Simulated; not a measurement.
# AgI (Iodargyrite, P6_3mc): from the cell to its phonons, part 2 of 2

Wanted: phonon frequencies of AgI (Iodargyrite, P6_3mc) and what follows from them.

DFT PBE, scalar-relativistic, plane waves, PAW.

So far. Step 3 (Relaxing to small forces for the phonons): The largest force component left is 0.63 meV/Å and the pressure is 0.001 GPa, within the tolerances set. The cell now holds 36.42 Å³/atom. The relaxed cell has a = 4.685, c = 7.663 Å (conventional setting).

The database entry behind the starting cell is an old determination (1935), so it need not match the best structure at ambient conditions.

## Step 4: Zone-centre response

The zone centre is the only wavevector solved here; it holds the modes that light can see, as far as symmetry allows. The response to a homogeneous field gives the Born charges and the dielectric tensor.

Contents of input.yaml:

```yaml
crystal:
  lattice:
    - [4.6851566737, 0.0, 0.0]
    - [-2.3425783368, 4.0574647002, 0.0]
    - [0.0, 0.0, 7.6631062173]
  atoms:
    - { symbol: Ag, position: [0.6666666667, 0.3333333333, 0.6276225932] }
    - { symbol: Ag, position: [0.3333333333, 0.6666666667, 0.1276225932] }
    - { symbol: I, position: [0.6666666667, 0.3333333333, 0.0023774068] }
    - { symbol: I, position: [0.3333333333, 0.6666666667, 0.5023774068] }
kpoints:
  mp_grid: { grid: [6, 6, 4] }
hamiltonian:
  xc: pbe
scf:
  occupations: { method: fixed }
output:
  eigenvalues: true
phonons:
  method: dfpt
  dielectric: true
  rigid_motions: translations
```

Started as:

```sh
$ dft run input.yaml --threads 8 --pin off --max-ram 14336MiB --backend cpu --events-out ev --progress --plain --runs-dir out
```

Numbers of over 12 decimals in the logs are rounded to 6 here.

Output:

```text
[...]
Crystal: 4 atoms, lattice volume = 145.675 Å³
Basis set: ecut = 420 eV, 2839 PW (Γ), exchange–correlation on 64×64×108 points (8 copies of the dense FFT grid, shifted against one another)
Bands: 44, of which v1, the nominal top of the filled ones, is band 36 counted from 1 (35 counted from 0)
Symmetry: 12 space group operations
k-points: 47 of 144 (irreducible under 2 space group operations, time reversal used)
[...]
SCF iter   1: F=—  HF=-30208.009751 eV  |F-HF|=—  |Δ(HF+E_count)|=         —  Δρ=9.22e-4  dr2=2.23e-3  ethr=1.77e-3  ⟨swp⟩=5.2  Hψ=6916  notcnv=0  defer=278
[...]
SCF iter  10: F=-30208.010586 eV  HF=-30208.010586 eV  |F-HF|=1.46e-11  |Δ(HF+E_count)|=  5.93e-10  Δρ=9.46e-8  dr2=1.81e-11  ethr=1.00e-12  ⟨swp⟩=14.9  Hψ=15569  notcnv=0
SCF 1 converged in 10 iterations: F = -30208.010586 eV  dr2 = 1.81e-11
[...]
DFPT response loops at Γ: preconditioner auto → none (the input reference at scf.mixing.eps_inf says where Resta's filter doesn't serve); β = 0.50; Broyden in place of MSR1
── the response to a field inside a basis, on 10×10×6 k-points: an SCF that follows is theirs, and a resumed run solves both again ──
Bands: 37, of which v1, the nominal top of the filled ones, is band 36 counted from 1 (35 counted from 0)
k-points: 90 of 600 (irreducible under 4 space group operations, time reversal used)
[...]
Eigensolver: Dense (90 Hₖ)
SCF iter   1: F=—  HF=-30207.953079 eV  |F-HF|=—  |Δ(HF+E_count)|=         —  Δρ=1.80e-4  dr2=1.20e-5  ethr=1.00e-1
[...]
SCF iter   4: F=-30207.953103 eV  HF=-30207.953103 eV  |F-HF|=5.50e-8  |Δ(HF+E_count)|=   1.84e-7  Δρ=3.67e-6  dr2=3.61e-8  ethr=4.72e-10
SCF 1 converged in 4 iterations: F = -30207.953103 eV  dr2 = 3.61e-8
[...]
WARN: field response: ε∞ stands inside a basis, on 10×10×6 points; the force constants stand on the 6×6×4 k-mesh, whose period is 11.08 times the interband length at k = (0.0000, 0.0000, 0.0000), direct gap 1.367 eV, under 14: take them and everything formed from them as unconverged, and compare with a denser kpoints.mp_grid
SCF converged after 10 iterations
Free energy (F): -30208.010586 eV
[...]
Internal energy: -30208.010586 eV  (E = F + TS)
E sigma→0 (E₀):  -30208.010586 eV
Fermi energy:    5.923428 eV
[...]
--- Band table (eV; the first three rows and the last of 47) ---
  k-point 0: bands = [... 32 lower, 5.2888, 5.8656, 5.9234, 5.9234, 7.2900, 8.5962, 11.7856, 11.7856, ... 4 higher]
  k-point 1: bands = [... 32 lower, 5.3779, 5.3779, 5.8261, 5.8261, 7.9095, 8.6354, 11.5737, 11.8500, ... 4 higher]
  k-point 2: bands = [... 32 lower, 5.5980, 5.5980, 5.5980, 5.5980, 8.5586, 8.5586, 11.5757, 11.5757, ... 4 higher]
  k-point 46: bands = [... 32 lower, 4.1317, 4.4184, 4.8985, 5.0719, 9.4652, 10.0390, 11.0675, 11.3316, ... 4 higher]
--- Phonons (Γ-DFPT): 4 representative perturbations + reference, on 47 of 144 k-points (Σ response iterations 13) ---
  k mesh reduced under 2 symmetry operations, with k and −k counted as one. Each operation leaves every solved perturbation unchanged. A smaller set is not considered because the run solves the response to a homogeneous field
  ASR residual: 7.241e-5 → 0.000e0 eV/Å²; symmetrization residual: 2.717e-5 eV/Å²
  ASR residual per site (eV/Å²): 7.24e-5 7.24e-5 3.26e-5 3.26e-5
  Γ frequencies (cm⁻¹): 0.00 0.00 0.00 21.14 21.14 71.73 89.61 90.95 90.95 95.41 95.41 109.14
  ε∞ (high-frequency dielectric tensor):
        5.026395     0.000000     0.000000
       -0.000000     5.026395     0.000000
        0.000000     0.000000     5.091293
  ε⁰ (static dielectric tensor: ions relaxed, cell fixed):
        7.218852     0.000000     0.000000
       -0.000000     7.218852    -0.000000
        0.000000    -0.000000     7.494510
  ε⁰ − ε∞ (ionic part):
        2.192457    -0.000000     0.000000
       -0.000000     2.192457    -0.000000
        0.000000    -0.000000     2.403217
  softest optical mode at Γ: 21.14 cm⁻¹; the repairs (sum rule, projections) moved no ω² at Γ by more than (1.00 cm⁻¹)²
  Born effective charges Z* (e; rows j = field, columns β = displacement):
    site 0:
         1.25107    0.00000    0.00000
         0.00000    1.25107    0.00000
         0.00000   -0.00000    1.29052
    site 1:
         1.25107    0.00000    0.00000
         0.00000    1.25107   -0.00000
         0.00000    0.00000    1.29052
    site 2:
        -1.25107   -0.00000   -0.00000
        -0.00000   -1.25107   -0.00000
        -0.00000    0.00000   -1.29052
    site 3:
        -1.25107   -0.00000   -0.00000
        -0.00000   -1.25107    0.00000
        -0.00000   -0.00000   -1.29052
  Z* charge neutrality: 5.178e-3 e pre-enforcement
  solved inside a basis spanned on kpoints, on 10×10×6 k-points, its susceptibility summed on 14×14×8: ε∞ is read to err by 1.8e-2, Z* by 2.2e-2 e (field_mesh: kpoints solves on kpoints); Z* is corrected for what the basis lacks
  optical modes at Γ without the LO–TO term, one row a degenerate level:
      ω (cm⁻¹)  modes    IR ((D/Å)²/amu)
         21.14      2             0.0000
         71.73      1             0.0000
         89.61      1             1.3179
         90.95      2             2.4772
         95.41      2             0.0000
        109.14      1             0.0000
  optical modes at Γ + LO–TO along q̂ = [1.0000, 0.0000, 0.0000]:
      ω (cm⁻¹)  modes    IR ((D/Å)²/amu)
         21.14      2             0.0000
         71.73      1             0.0000
         89.61      1             1.3179
         90.95      1             1.2386
         95.41      2             0.0000
        108.99      1             1.2386
        109.14      1             0.0000
  optical modes at Γ + LO–TO along q̂ = [0.0000, 1.0000, 0.0000]:
      ω (cm⁻¹)  modes    IR ((D/Å)²/amu)
         21.14      2             0.0000
         71.73      1             0.0000
         89.61      1             1.3179
         90.95      1             1.2386
         95.41      2             0.0000
        108.99      1             1.2386
        109.14      1             0.0000
  optical modes at Γ + LO–TO along q̂ = [0.0000, 0.0000, 1.0000]:
      ω (cm⁻¹)  modes    IR ((D/Å)²/amu)
         21.14      2             0.0000
         71.73      1             0.0000
         90.95      2             2.4772
         95.41      2             0.0000
        108.72      1             1.3179
        109.14      1             0.0000
```

It took 95 s on 8 threads of Intel Xeon at 2.70GHz, shared host; peak memory 1.6 GiB.

Numbers from this step:

* sum-rule residual before enforcement: 7.24e-5 eV/Å²
* miss of the charge sum rule: 0.005178 e
* estimated error of the dielectric tensor: 0.01779
* estimated error of the Born charges: 0.02245 e
* point group: 6mm
* highest optical mode at the zone centre (no LO-TO term): 109.1 cm⁻¹
* lowest optical zone-centre mode: 21.14 cm⁻¹
* mean high-frequency dielectric constant: 5.048
* largest Born charge (third of the trace): 1.264 e
* mean static dielectric constant: 7.311
* top of the zone-centre spectrum with the field: 109.1 cm⁻¹

Without the LO-TO term. Patterns of degenerate modes are one choice out of their space. Modes at Γ, with each element's share of the kinetic energy:

```csv
mode,frequency (cm⁻¹),symmetry,Ag %,I %
1,0.0,acoustic,46,54
2,0.0,acoustic,46,54
3,0.0,acoustic,46,54
4,21.1,E2,56,44
5,21.1,E2,56,44
6,71.7,B1,80,20
7,89.6,A1,54,46
8,91.0,E1,54,46
9,91.0,E1,54,46
10,95.4,E2,44,56
11,95.4,E2,44,56
12,109.1,B1,20,80
```

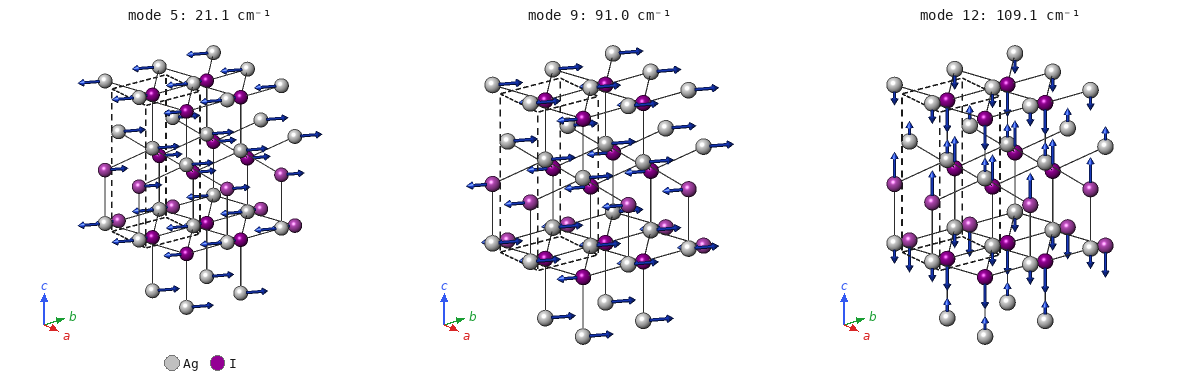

Displacement patterns of modes 5, 9 and 12 at Γ; arrows are exaggerated. 2×2×1 cells are drawn. Some periodic images of atoms are drawn too.

Optical modes at the zone centre, without and with the macroscopic field of the longitudinal modes; each column is sorted by frequency, so a row need not hold one and the same mode. Modes with and without the field, by row:

```csv
rank among optical modes,no field (cm⁻¹),"q along (1, 0, 0) (cm⁻¹)","q along (0, 0, 1) (cm⁻¹)"
1,21.1,21.1,21.1
2,21.1,21.1,21.1
3,71.7,71.7,71.7
4,89.6,89.6,91
5,91,91,91
6,91,95.4,95.4
7,95.4,95.4,95.4
8,95.4,109,108.7
9,109.1,109.1,109.1
```

Born charge (rows field, columns displacement) (e), principal values of the symmetric part by kind of site:

| atom | atoms with these values | low | middle | high | mean |
| --- | --- | --- | --- | --- | --- |
| Ag1 | 2 | 1.25 | 1.25 | 1.29 | 1.26 |
| I3 | 2 | -1.29 | -1.25 | -1.25 | -1.26 |

In full for Ag1:

```
1.25 0.00 0.00
0.00 1.25 0.00
0.00 0.00 1.29
```

High-frequency dielectric tensor:

```
5.03 0.00 0.00
0.00 5.03 0.00
0.00 0.00 5.09
```

Static dielectric tensor (ions relaxed, fixed cell):

```
7.22 0.00 0.00
0.00 7.22 0.00
0.00 0.00 7.49
```

Transverse modes. Lines of the infrared spectrum (strongest = 100):

```
position (cm⁻¹)  relative intensity
             21                 0.0
             72                 0.0
             90                  53
             91                 100
             95                 0.0
            109                 0.0
```

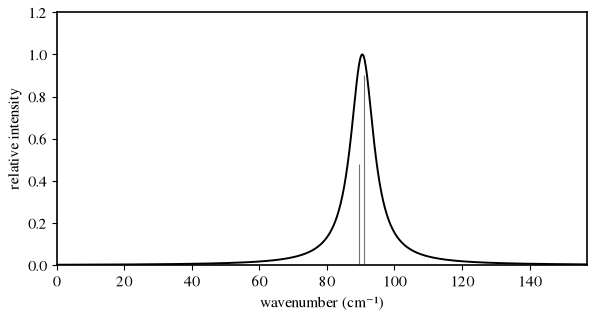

The infrared spectrum, broadened with Lorentzians of width 8 cm⁻¹; bars mark the lines.

Before it was imposed, the acoustic sum rule was missed by 7.2e-5 eV/Å² and the charge sum rule by 0.0052 e. Small misses are needed for a sound result but don't prove that mesh and cutoff are converged. The lowest optical mode is real, 21.1 cm⁻¹.

The log warns of the k mesh: “the force constants stand on the 6×6×4 k-mesh, whose period is 11.08 times the interband length at k = (0.0000, 0.0000, 0.0000), direct gap 1.367 eV, under 14: take them and everything formed from them as unconverged”.

## Step 5: What came out

* space group after relaxation (within 0.01 Å): P6_3mc
* volume per atom: 36.4 Å³
* gap on the k-mesh: 1.37 eV
* highest optical mode at the zone centre (no LO-TO term): 109 cm⁻¹
* top of the zone-centre spectrum with the field: 109 cm⁻¹
* lowest optical zone-centre mode: 21.1 cm⁻¹
* mean high-frequency dielectric constant: 5.05
* mean static dielectric constant: 7.31
* largest Born charge (third of the trace): 1.26 e
* imaginary modes at Γ (the only wavevector solved): none

The structure is stable against zone-centre distortions, since no mode there is imaginary; other wavevectors were not solved, so zone-boundary instabilities are untested. Without the field, the optical modes at Γ span 21 to 109 cm⁻¹. No dispersion was computed. The highest mode in this list at Γ, 109.1 cm⁻¹, is mostly motion of I (80 % of the kinetic energy). The macroscopic field leaves the top of the zone-centre spectrum where it is. Lattice motion raises the mean dielectric constant from 5.048 to 7.311. The strongest infrared line is at 91 cm⁻¹. With the field response the log warns that the k mesh is coarse for the force constants too, so the frequencies may not be converged. Spin-orbit coupling is left out, which can matter for the heavy elements here. These are harmonic frequencies at zero temperature: anharmonic shifts, linewidths and thermal expansion are left out.

[Logs are printed without paths, hosts, clocks, repeated set-up lines and the standing remarks that a program may print on its own settings, such as how far it seeks lower states.]

[Hosts, paths, dates, database ids (printed as entryN), source tags and the programs' standing remarks are cut or masked in the printed files.]
